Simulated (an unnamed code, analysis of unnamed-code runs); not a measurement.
# AlN (P6_3mc): Be_Al, q = −1

One charge state (−1) of a substitutional impurity in AlN (P6_3mc), run in a cell of 72 host atoms with 1 Al taken out and 1 Be put in.

Method: plane-wave PAW DFT, PBE; relaxation and single points of a defect supercell at fixed charge in a uniform background, in the unnamed code.

**1. Starting point**

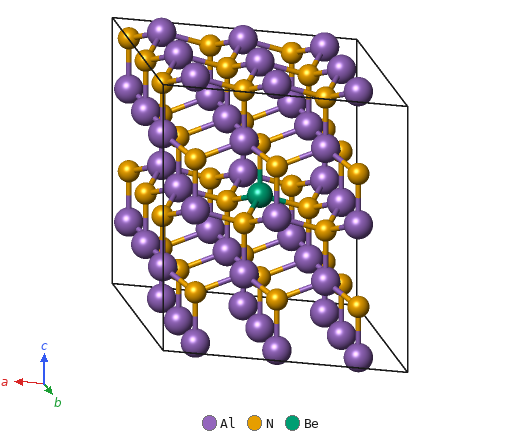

Start, viewed from a free direction; aluminium purple, nitrogen orange, beryllium teal. Some periodic images of atoms are drawn too.

The cell holds 72 atoms: 35 Al, 36 N and 1 Be. Its edges and angles: a = 9.389 Å, b = 9.389 Å, c = 10.035 Å, α = 90.0°, β = 90.0°, γ = 120.0°. It derives from AlN (space group P6_3mc). Nearest the centre at fractional (0.444, 0.556, 0.500): Be34 at 0.00 Å, N11 at 1.90 Å, N43 at 1.90 Å, N35 at 1.90 Å, N40 at 1.91 Å, Al9 at 3.09 Å, Al13 at 3.09 Å, Al41 at 3.09 Å. The cell carries charge −1.

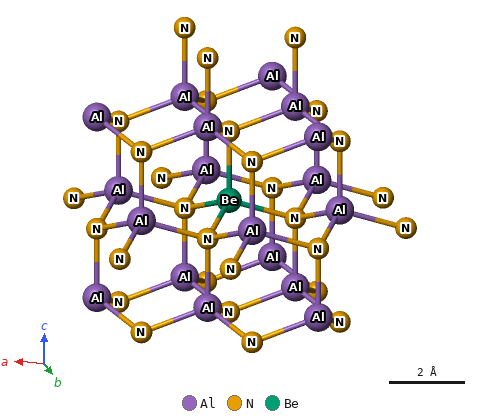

The atoms within 5 Å of the centre.

As a file:

```xyz
72
Lattice="9.3893 0.0000 0.0000 -4.6946 8.1313 0.0000 0.0000 0.0000 10.0348" Properties=species:S:1:pos:R:3 pbc="T T T"
Al    1.5649    0.9035    2.5049
Al    0.0000    1.8070    5.0136
N     1.5649    0.9035    4.4192
N     0.0000    1.8070    1.9104
Al    1.5649    0.9035    7.5223
Al    0.0000    1.8070   10.0310
N     1.5649    0.9035    9.4366
N     0.0000    1.8070    6.9279
Al    0.0000    3.6139    2.5049
Al   -1.5649    4.5174    5.0136
N     0.0000    3.6139    4.4192
N    -1.5649    4.5174    1.9104
Al    0.0000    3.6139    7.5223
Al   -1.5649    4.5174   10.0310
N     0.0000    3.6139    9.4366
N    -1.5649    4.5174    6.9279
Al   -1.5649    6.3244    2.5049
Al   -3.1298    7.2279    5.0136
N    -1.5649    6.3244    4.4192
N    -3.1298    7.2279    1.9104
Al   -1.5649    6.3244    7.5223
Al   -3.1298    7.2279   10.0310
N    -1.5649    6.3244    9.4366
N    -3.1298    7.2279    6.9279
Al    4.6946    0.9035    2.5049
Al    3.1298    1.8070    5.0136
N     4.6946    0.9035    4.4192
N     3.1298    1.8070    1.9104
Al    4.6946    0.9035    7.5223
Al    3.1298    1.8070   10.0310
N     4.6946    0.9035    9.4366
N     3.1298    1.8070    6.9279
Al    3.1298    3.6139    2.5049
Be    1.5649    4.5174    5.0136
N     3.1298    3.6139    4.4192
N     1.5649    4.5174    1.9104
Al    3.1298    3.6139    7.5223
Al    1.5649    4.5174   10.0310
N     3.1298    3.6139    9.4366
N     1.5649    4.5174    6.9279
Al    1.5649    6.3244    2.5049
Al    0.0000    7.2279    5.0136
N     1.5649    6.3244    4.4192
N     0.0000    7.2279    1.9104
Al    1.5649    6.3244    7.5223
Al    0.0000    7.2279   10.0310
N     1.5649    6.3244    9.4366
N     0.0000    7.2279    6.9279
Al    7.8244    0.9035    2.5049
Al    6.2595    1.8070    5.0136
N     7.8244    0.9035    4.4192
N     6.2595    1.8070    1.9104
Al    7.8244    0.9035    7.5223
Al    6.2595    1.8070   10.0310
N     7.8244    0.9035    9.4366
N     6.2595    1.8070    6.9279
Al    6.2595    3.6139    2.5049
Al    4.6946    4.5174    5.0136
N     6.2595    3.6139    4.4192
N     4.6946    4.5174    1.9104
Al    6.2595    3.6139    7.5223
Al    4.6946    4.5174   10.0310
N     6.2595    3.6139    9.4366
N     4.6946    4.5174    6.9279
Al    4.6946    6.3244    2.5049
Al    3.1298    7.2279    5.0136
N     4.6946    6.3244    4.4192
N     3.1298    7.2279    1.9104
Al    4.6946    6.3244    7.5223
Al    3.1298    7.2279   10.0310
N     4.6946    6.3244    9.4366
N     3.1298    7.2279    6.9279
```

The host's dielectric constants go in as inputs: (4.49, 4.49, 4.72) for the electrons alone, (8.15, 8.15, 9.65) with the ions, computed on the host (DFPT, PBEsol, on the r2SCAN cell), and a cell off the functional's own equilibrium shifts the ionic part.

The cell's shortest repeat is 9.4 Å.

**2. Relaxation, PBE**

Random displacements of about 0.05 Å break the site symmetry at the start, so that the relaxation can reach a distorted minimum if there is one. Forces are taken at the zone centre alone. The cell holds 1 electron more than the neutral one, with a uniform background that keeps it neutral on the whole.

Input file qm1.relax_smeared/input.yaml:

```yaml
crystal:
  lattice:
    - [3.12975696, 3.0e-08, 0.0]
    - [-1.5648785, 2.71044902, 0.0]
    - [0.0, 0.0, 5.0174033]
  atoms:
    - { symbol: Al, position: [0.66666667, 0.33333333, 0.49923537] }
    - { symbol: Al, position: [0.33333333, 0.66666667, 0.99923537] }
    - { symbol: "N", position: [0.66666667, 0.33333333, 0.88076463] }
    - { symbol: "N", position: [0.33333333, 0.66666667, 0.38076463] }
  supercell: [3, 3, 2]
  defects: [{ substitution: { at: 33, symbol: Be } }]
total_charge: -1
basis:
  ecutwfc: 420
  xc_grid: 2
hamiltonian:
  xc: pbe
  pseudopotentials: { kind: paw, paw: { folder: soft_1 } }
kpoints:
  mp_grid: { grid: [1, 1, 1] }
scf:
  occupations: { method: fermi_dirac, width: 0.01 }
  max_iter: 80
output:
  forces: true
  charged_corrections: { epsilon: [4.49, 4.49, 4.72], static_epsilon: [8.15, 8.15, 9.65] }
relax:
  f_tol: 0.01
  max_steps: 80
  random_displacement: { amplitude: 0.05, seed: 6377 }
checkpoint:
  write: "../qm1.relax_smeared.run"
  compress: false
  write_wavefunctions: true
  write_every: 100000
```

Launch:

```
> dft run input.yaml --threads 4 --pin off --max-ram 7536MiB --backend cpu --events-out ev --progress --plain --runs-dir out
```

Numbers of over 12 decimals in the logs are rounded to 6 here.

The log of the run:

```text
[... repeated set-up lines and file paths are left out, and long positions are rounded to six places ...]
Engine: dft, aarch64-unknown-linux-gnu
Pseudopotentials: kind: paw
Pseudopotential: Al, paw, valence charge 3, recommended cutoff 420 eV (normal), soft_1/Al.paw
Pseudopotential: N, paw, valence charge 5, recommended cutoff 420 eV (normal), soft_1/N.paw
Pseudopotential: Be, paw, valence charge 2, recommended cutoff 420 eV (normal), soft_1/Be.paw
Functional definition: PBE
  parameter kappa = 0.804
  parameter beta = 0.066725
  exchange = pbe_x(kappa = kappa, mu = beta*pi^2/3)
  correlation = pbe_c(beta = beta)
Crystal: 72 atoms, lattice volume = 766.132 Å³
Basis set: ecut = 420 eV, 14913 PW (Γ), exchange–correlation on 128×128×144 points (8 copies of the dense FFT grid, shifted against one another)
Bands: 216, of which v1, the nominal top of the filled ones, is band 144 counted from 1 (143 counted from 0)
Symmetry: 1 space group operations
k-points: 1
Non-local potential: Al, projectors of the file, l = 0: 2, l = 1: 2, l = 2: 1
Non-local potential: N, projectors of the file, l = 0: 2, l = 1: 2, l = 2: 1
Non-local potential: Be, projectors of the file, l = 0: 2, l = 1: 2, l = 2: 1
PAW form: soft (Blöchl's): semilocal exchange-correlation on the pseudo side does not see the compensation charge
PAW one-centre angular grid: Al, 110 points (default); XC on 64 Gauss nodes
PAW one-centre angular grid: N, 110 points (default); XC on 64 Gauss nodes
PAW one-centre angular grid: Be, 110 points (default); XC on 64 Gauss nodes
Initial density: superposition of atomic densities (chi_scale 0.1, normalization cell, long waves kept (reshape's long-wave potential 0.07 eV rms))
Initial wavefunctions: pseudopotential atomic-orbital guess
Functional: x = pbe(κ = 0.804, μ = 0.219515), c = pbe(β = 0.066725)
SCF iter   1: F=—  HF=-32862.101608 eV  |F-HF|=—  |Δ(HF+E_count)|=         —  Δρ=1.33e-1  dr2=1.69e2  ethr=3.10e-3  ⟨swp⟩=6.0  Hψ=954  notcnv=0  defer=7
preconditioner: auto → Resta (q_TF=auto, 2.318 Å⁻¹)  ε∞=3.7  [insulator: Δε(μ)=4.731 eV  Ē_g=13.984 eV  σ=0.010 eV  W_gap=1.00  n_scr=156 (ndim 8)  ℏωp=22.8 eV  f_vac=0.000  D(μ)=0.00/eV (n_scr^D=0)  ε∞_Penn≈3.7]
SCF iter   2: F=—  HF=-32814.359126 eV  |F-HF|=—  |Δ(HF+E_count)|=    4.77e1  Δρ=4.59e-2  dr2=9.30e0  ethr=3.10e-3  ⟨swp⟩=3.0  Hψ=458  notcnv=0  defer=68
SCF iter   3: F=—  HF=-32812.950568 eV  |F-HF|=—  |Δ(HF+E_count)|=    1.41e0  Δρ=2.38e-2  dr2=2.72e0  ethr=3.10e-3  ⟨swp⟩=1.0  Hψ=249  notcnv=0  defer=68
SCF iter   4: F=—  HF=-32812.791207 eV  |F-HF|=—  |Δ(HF+E_count)|=   1.59e-1  Δρ=2.99e-3  dr2=6.29e-2  ethr=9.45e-4  ⟨swp⟩=2.0  Hψ=155  notcnv=0  defer=68
SCF iter   5: F=—  HF=-32812.794125 eV  |F-HF|=—  |Δ(HF+E_count)|=   2.92e-3  Δρ=1.31e-3  dr2=1.15e-2  ethr=2.19e-5  ⟨swp⟩=2.0  Hψ=365  notcnv=0  defer=68
SCF iter   6: F=—  HF=-32812.799136 eV  |F-HF|=—  |Δ(HF+E_count)|=   5.01e-3  Δρ=3.72e-4  dr2=9.61e-4  ethr=3.98e-6  ⟨swp⟩=2.0  Hψ=264  notcnv=0  defer=68
SCF iter   7: F=—  HF=-32812.800072 eV  |F-HF|=—  |Δ(HF+E_count)|=   9.37e-4  Δρ=2.08e-4  dr2=3.31e-4  ethr=3.34e-7  ⟨swp⟩=2.0  Hψ=296  notcnv=0  defer=68
SCF iter   8: F=—  HF=-32812.800029 eV  |F-HF|=—  |Δ(HF+E_count)|=   4.36e-5  Δρ=2.60e-5  dr2=3.45e-6  ethr=1.15e-7  ⟨swp⟩=2.0  Hψ=264  notcnv=0  defer=68
SCF iter   9: F=-32812.800031 eV  HF=-32812.800032 eV  |F-HF|=7.72e-7  |Δ(HF+E_count)|=   3.43e-6  Δρ=1.20e-5  dr2=1.05e-6  ethr=8.68e-10  ⟨swp⟩=3.0  Hψ=508  notcnv=0
SCF 1 converged in 9 iterations: F = -32812.800031 eV  dr2 = 1.05e-6
  greatest PAW one-centre occupation: 0.789 electrons in one spin orbital (limit 2), on the N atom at site 27 (counted from 0), in its partial waves of l = 0
relax step   1: F+E_penalty+E_count = -32812.80003134 eV  Δ(F+E_penalty+E_count) = +0.000e0 eV  max|allowed force component| = 2.604e0 eV/Å  Δτ_max = 0.0000 Å  (9 SCF iters, dr2 threshold 2.50e-6 eV, accepted)
[... the SCF cycles and remarks between the steps are left out from here to the last step ...]
relax step   2: F+E_penalty+E_count = -32814.54613773 eV  Δ(F+E_penalty+E_count) = -1.746e0 eV  max|allowed force component| = 1.077e0 eV/Å  Δτ_max = 0.0830 Å  (6 SCF iters, dr2 threshold 1.00e-4 eV, accepted)
relax step   3: F+E_penalty+E_count = -32815.14567387 eV  Δ(F+E_penalty+E_count) = -5.995e-1 eV  max|allowed force component| = 6.200e-1 eV/Å  Δτ_max = 0.0965 Å  (5 SCF iters, dr2 threshold 7.25e-5 eV, accepted)
relax step   4: F+E_penalty+E_count = -32815.17708124 eV  Δ(F+E_penalty+E_count) = -3.141e-2 eV  max|allowed force component| = 9.441e-2 eV/Å  Δτ_max = 0.0774 Å  (4 SCF iters, dr2 threshold 6.58e-5 eV, accepted)
relax step   5: F+E_penalty+E_count = -32815.17905918 eV  Δ(F+E_penalty+E_count) = -1.978e-3 eV  max|allowed force component| = 3.063e-2 eV/Å  Δτ_max = 0.0134 Å  (5 SCF iters, dr2 threshold 5.57e-7 eV, accepted)
SCF iter   1: F=—  HF=-32815.179465 eV  |F-HF|=—  |Δ(HF+E_count)|=         —  Δρ=6.10e-5  dr2=3.87e-5  ethr=1.82e-7  ⟨swp⟩=5.0  Hψ=502  notcnv=0  defer=63
SCF iter   2: F=—  HF=-32815.179132 eV  |F-HF|=—  |Δ(HF+E_count)|=   3.34e-4  Δρ=3.03e-5  dr2=8.76e-6  ethr=1.34e-8  ⟨swp⟩=3.0  Hψ=358  notcnv=0  defer=63
SCF iter   3: F=—  HF=-32815.179130 eV  |F-HF|=—  |Δ(HF+E_count)|=   2.18e-6  Δρ=1.11e-5  dr2=8.52e-7  ethr=3.04e-9  ⟨swp⟩=2.0  Hψ=277  notcnv=0  defer=63
SCF iter   4: F=-32815.179129 eV  HF=-32815.179129 eV  |F-HF|=1.91e-8  |Δ(HF+E_count)|=   1.64e-7  Δρ=2.80e-6  dr2=6.48e-8  ethr=3.47e-11  ⟨swp⟩=2.0  Hψ=653  notcnv=0
SCF 6 converged in 4 iterations: F = -32815.179129 eV  dr2 = 6.48e-8
relax step   6: F+E_penalty+E_count = -32815.17912946 eV  Δ(F+E_penalty+E_count) = -7.028e-5 eV  max|allowed force component| = 1.180e-3 eV/Å  Δτ_max = 0.0034 Å  (4 SCF iters, accepted)
NSCF: frozen V_eff on 1 k-points
the band table was solved once a step of the walk had ended and its energy, with any forces and stress, was formed, with the checks that follow a solve (1109 applications of the Hamiltonian). They found nothing against the state; [...]
SCF converged after 4 iterations
Free energy (F): -32815.179129 eV
Harris-Foulkes:  -32815.179129 eV  (|F-HF|=1.91e-8)
Internal energy: -32815.179129 eV  (E = F + TS)
E sigma→0 (E₀):  -32815.179129 eV
Fermi energy:    8.964431 eV
--- Per-component energies (eV) ---
  E_band       = 497.002194
  E_kinetic    = 5627.226496
  E_local      = -7665.211924  (includes V_loc(G=0)·N_el)
  E_nonlocal   = 1589.128515
  E_hartree    = 2824.544232
  E_xc         = -3547.118589
  E_vxc        = -3841.308825  (∫ρ·V_xc dr)
  E_paw        = -21109.242773  (= ΣΔE_a)
  E_vpaw       = -861.952024  (= ΣTr[D̂ρ^β])
  E_aug_tail   = 0.031106  (compensation charges beyond the density's cutoff)
  E_ewald      = -10534.536192
  E_smearing   = -0.000000  (= −TS)
  E_closure    = 0.000000  (closes the sum)
  E_deformation_potential = -16.708544  (in the stress; not in F)
  Σ components = -32815.179129   (vs F -32815.179129, Δ=0.00e0)
--- Forces (eV/Å), atoms counted from 1 ---
  atom   1  Al     0.00014583    -0.00032868    -0.00020761
  atom   2  Al     0.00028246    -0.00006728     0.00033427
  [... 6 atoms left out ...]
  atom   9  Al    -0.00017102    -0.00017245    -0.00037543
  [... 1 atom left out ...]
  atom  11  N     -0.00049676    -0.00021666     0.00016178
  [... 1 atom left out ...]
  atom  13  Al    -0.00035322    -0.00006695     0.00007411
  [... 19 atoms left out ...]
  atom  33  Al     0.00019071    -0.00000278    -0.00033327
  atom  34  Be     0.00019790    -0.00011387    -0.00116426
  atom  35  N      0.00020647    -0.00010596     0.00015413
  [... 4 atoms left out ...]
  atom  40  N     -0.00008569     0.00001301     0.00117779
  atom  41  Al     0.00002597     0.00019746    -0.00042422
  [... 1 atom left out ...]
  atom  43  N     -0.00003495     0.00048362     0.00011621
  [... 1 atom left out ...]
  atom  45  Al    -0.00018883     0.00024265     0.00005897
  [... 27 atoms left out ...]
  max |Σ_I F_I| component: 1.94e-4 eV/Å
--- Charged-cell corrections in eV (Makov–Payne, q = -1.000 e, ε = [8.150, 8.150, 9.650]) ---
  F (periodic)     = -32815.179129  (uncorrected; the corrections below are reported, never added to it)
  E_corr1          = +0.260789  (monopole, q²α_M/2ε̄L, of the cell on which ε is isotropic)
  F Makov-Payne    = -32814.918340  (F + E_corr1; no measured alignment; for a localised charge, not one spread in a band: unchecked)
  no potential alignment in this run, which stands beside a crystal: run the host's input off dft write-host-input, and read the two finished runs by dft place-levels (neither reads a slab, a wire or a sheet, whose cell leaves a vacuum)
--- Band table (eV) ---
  k-point 0: bands = ["-8.1658", "-7.3266", "-7.2693", "-7.0335", [... 208 left out ...] "17.0943", "17.2898", "17.4158", "17.8235"]
--- Relaxed structure (6 steps of the walk, 6 accepted, 0 SCFs on fresh bases) ---
  F+E_penalty+E_count = -32815.17912946 eV   max|allowed force component| = 1.180e-3 eV/Å
  atoms:
    - { symbol: Al, position: [0.222085, 0.111225, 0.249496] }
    - { symbol: Al, position: [0.114261, 0.225950, 0.498587] }
    [... 6 atoms left out ...]
    - { symbol: Al, position: [0.225014, 0.445701, 0.253804] }
    [... 1 atom left out ...]
    - { symbol: N, position: [0.228140, 0.447263, 0.443111] }
    [... 1 atom left out ...]
    - { symbol: Al, position: [0.225412, 0.445899, 0.744832] }
    [... 19 atoms left out ...]
    - { symbol: Al, position: [0.553634, 0.445700, 0.253804] }
    - { symbol: Be, position: [0.444092, 0.555242, 0.501484] }
    - { symbol: N, position: [0.552072, 0.447262, 0.443110] }
    [... 4 atoms left out ...]
    - { symbol: N, position: [0.444095, 0.555241, 0.685565] }
    - { symbol: Al, position: [0.553632, 0.774320, 0.253804] }
    [... 1 atom left out ...]
    - { symbol: N, position: [0.552070, 0.771195, 0.443111] }
    [... 1 atom left out ...]
    - { symbol: Al, position: [0.553436, 0.773924, 0.744833] }
    [... 27 atoms left out ...]
```

The job ended after 22 s (4 threads of Arm Neoverse V1, shared host; peak memory 0.93 GiB; 79 s of CPU time).

Step by step:

```csv
step,energy less that of the first step (eV),largest force component (eV/Å)
1,0.0000,2.6041
2,-1.7461,1.0773
3,-2.3456,0.6200
4,-2.3771,0.0944
5,-2.3790,0.0306
6,-2.3791,0.0012
```

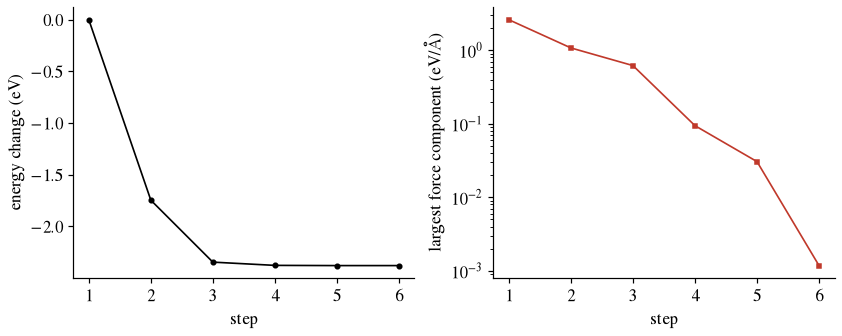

Energy and largest force along the relaxation.

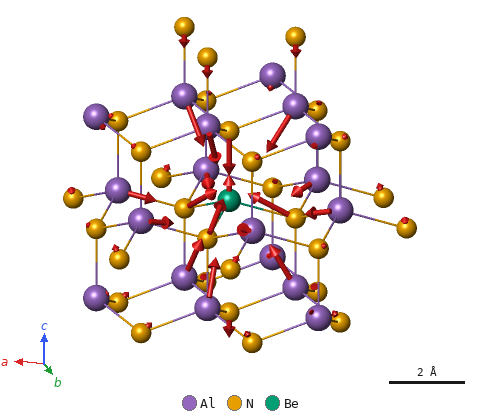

Displacements in the relaxation from the typed sites near the centre, exaggerated, the mean shift taken out; the longest in the cell stands for 0.06 Å.

The atoms that moved most (Å, from the sites as typed, ahead of the random displacement, the mean shift of all atoms taken out):

```csv
atom,dx,dy,dz,length
N11,0.044,0.025,0.030,0.059
N43,0.000,-0.051,0.030,0.059
N35,-0.044,0.025,0.030,0.059
Al13,0.025,0.014,-0.046,0.054
Al45,0.000,-0.029,-0.046,0.054
Al37,-0.025,0.014,-0.046,0.054
Al9,0.022,0.013,0.044,0.051
Al41,0.000,-0.026,0.044,0.051
```

The largest force component ends at 0.0012 eV/Å, within the tolerance of 0.01 eV/Å. The energy fell by 2.38 eV, counted from the randomly displaced start.

Neighbours of Be34 at the end:

| atom | distance (Å) |
| --- | --- |
| N40 | 1.847 |
| N11 | 1.851 |
| N43 | 1.851 |
| N35 | 1.851 |
| Al13 | 3.021 |
| Al45 | 3.021 |
| Al37 | 3.021 |
| Al41 | 3.058 |
| Al9 | 3.058 |
| Al33 | 3.058 |
| Al42 | 3.094 |
| Al10 | 3.094 |
| Al66 | 3.094 |
| Al2 | 3.094 |
| Al26 | 3.094 |
| Al58 | 3.094 |

[end of part 1 of 2]

[Logs are printed without paths, hosts, clocks, repeated set-up lines and the standing remarks that a program may print on its own settings, such as how far it seeks lower states.]

[Hosts, paths, dates, database ids (printed as entryN), source tags and the programs' standing remarks are cut or masked in the printed files.]

[A defect's name tells the site on which it was built; relaxed atoms can leave that site.]

[For some hosts the program warned that the k-mesh of the response run may be too coarse for force constants and the static dielectric constant; such warnings are not shown here.]
